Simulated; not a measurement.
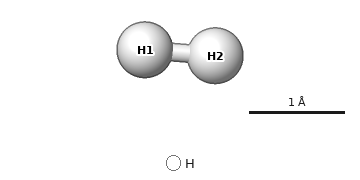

Fig. 1: The starting structure (ball-and-stick view, seen at a tilt; atoms are numbered from 1 in the order of the input).

# Geometry relaxation, with input and output: H₂

H₂, computed with RKS PBE0-D4/def2-TZVP.

Figures and captions count atoms from 1; the log counts them from 0 in places.

Input file
```yaml
crystal:
  periodic: [false, false, false]
  atoms:
    - {symbol: H, position_ang: [-0.112956, -1.258529, 1.638767]}
    - {symbol: H, position_ang: [-0.787963, -0.934034, 1.672740]}
basis:
  gaussian: {orbitals: def2-TZVP}
hamiltonian: {xc: pbe0, dispersion: d4}
relax: {f_tol: 0.005, max_steps: 200}
```

Hardware: 8 threads of AMD EPYC, 31 GiB of memory available, shared host.

Command:
```bash
dft run in.yaml --threads 8 --pin off --events-out ev --progress --plain --max-ram 19148MiB
```

What the program printed
```
Functional definition: PBE0
  name "PBE0"
  cite "Adamo & Barone, J. Chem. Phys. 110, 6158 (1999) doi:10.1063/1.478522"
  cite "Perdew, Burke & Ernzerhof, Phys. Rev. Lett. 77, 3865 (1996) doi:10.1103/PhysRevLett.77.3865"
  parent pbe
  parameter a = 0.25
  parameter kappa = 0.804
  parameter beta = 0.06672455060314922
  exchange = (1 - a)*pbe_x(kappa = kappa, mu = beta*pi^2/3) + a*exact_x
  correlation = pbe_c(beta = beta)
88 factors; their error is unknown
mean field evaluation 1: about -31.7051 eV, gradient 5.0e0 eV
mean field evaluation 2: about -31.7886 eV, gradient 7.3e-1 eV
mean field evaluation 4: about -31.7884 eV, gradient 5.9e-2 eV
mean field evaluation 8: about -31.7884 eV, gradient 1.7e-5 eV
mean field -31.78841834 eV, -1.1682028270 hartree, gradient 1.7e-5 eV, S^2 0.000000; 0 other end points of the search recorded, 0 dependent functions left out
the calculation of the forces begins
reference -31.78843423 eV, -1.1682034109 hartree; 1, 1 occupied and 11, 11 virtual orbitals, 88 factors
relax step   1: F+E_penalty+E_count = -31.79002616 eV  Δ(F+E_penalty+E_count) = +0.000e0 eV  max|allowed force component| = 1.160e-1 eV/Å  Δτ_max = 0.0000 Å  (15 SCF iters, accepted)
these checks for a lower state are left out or cut short: starts, cluster_reference, orbital_swaps, neighbouring_geometries, increment
88 factors; their error is unknown
mean field evaluation 16: about -31.7887 eV, gradient 8.2e-6 eV
mean field -31.78865265 eV, -1.1682114378 hartree, gradient 8.2e-6 eV, S^2 0.000000; 0 other end points of the search recorded, 0 dependent functions left out
the calculation of the forces begins
reference -31.78866852 eV, -1.1682120208 hartree; 1, 1 occupied and 11, 11 virtual orbitals, 88 factors
relax step   2: F+E_penalty+E_count = -31.79025921 eV  Δ(F+E_penalty+E_count) = -2.331e-4 eV  max|allowed force component| = 2.219e-3 eV/Å  Δτ_max = 0.0018 Å  (18 SCF iters, accepted)
88 factors; their error is unknown
mean field -31.78865265 eV, -1.1682114378 hartree, gradient 8.1e-6 eV, S^2 0.000000; 1 other end points of the search recorded, 0 dependent functions left out
the calculation of the forces begins
reference -31.78866852 eV, -1.1682120208 hartree; 1, 1 occupied and 11, 11 virtual orbitals, 88 factors
Total energy: -31.79027508 eV, -1.1682710609 hartree
Atom 0 at    -0.114549    -1.257763     1.638847 Å, force    -0.002219     0.001067     0.000112 eV/Å
Atom 1 at    -0.786370    -0.934800     1.672660 Å, force     0.002219    -0.001067    -0.000112 eV/Å
Dipole moment:    -0.000000     0.000000     0.000000 e Å
```

Trajectory as extended XYZ (Å, eV, eV/Å), 2 frames, from step=1 to step=2
```
2
Properties=species:S:1:pos:R:3:forces:R:3 step=1 energy=-31.79003
H    -0.1130   -1.2585    1.6388   -0.1159   0.0557   0.0058
H    -0.7880   -0.9340    1.6727    0.1159  -0.0557  -0.0058
2
Properties=species:S:1:pos:R:3:forces:R:3 step=2 energy=-31.79026
H    -0.1145   -1.2578    1.6388   -0.0022   0.0011   0.0001
H    -0.7864   -0.9348    1.6727    0.0022  -0.0011  -0.0001
```

Summary

```json
{"quantity": "outcome", "value": "converged"}
{"quantity": "total energy", "value": "−31.7903 eV"}
{"quantity": "mean-field energy", "value": "−31.7887 eV"}
{"quantity": "dispersion energy", "value": "−0.0016 eV"}
{"quantity": "SCF solution under orbital rotations", "value": "stable"}
{"quantity": "largest force (length of the vector) at the end", "value": "0.002 eV/Å"}
{"quantity": "dipole moment", "value": "0.00 D"}
{"quantity": "peak memory", "value": "0.47 GiB"}
```

Timing: the PBE0-D4/def2-TZVP relaxation behind this (2 atoms in its input) took 0.1 s on 8 threads of AMD EPYC 9R45. The machine was shared, so the time is rough. The program was a development build.
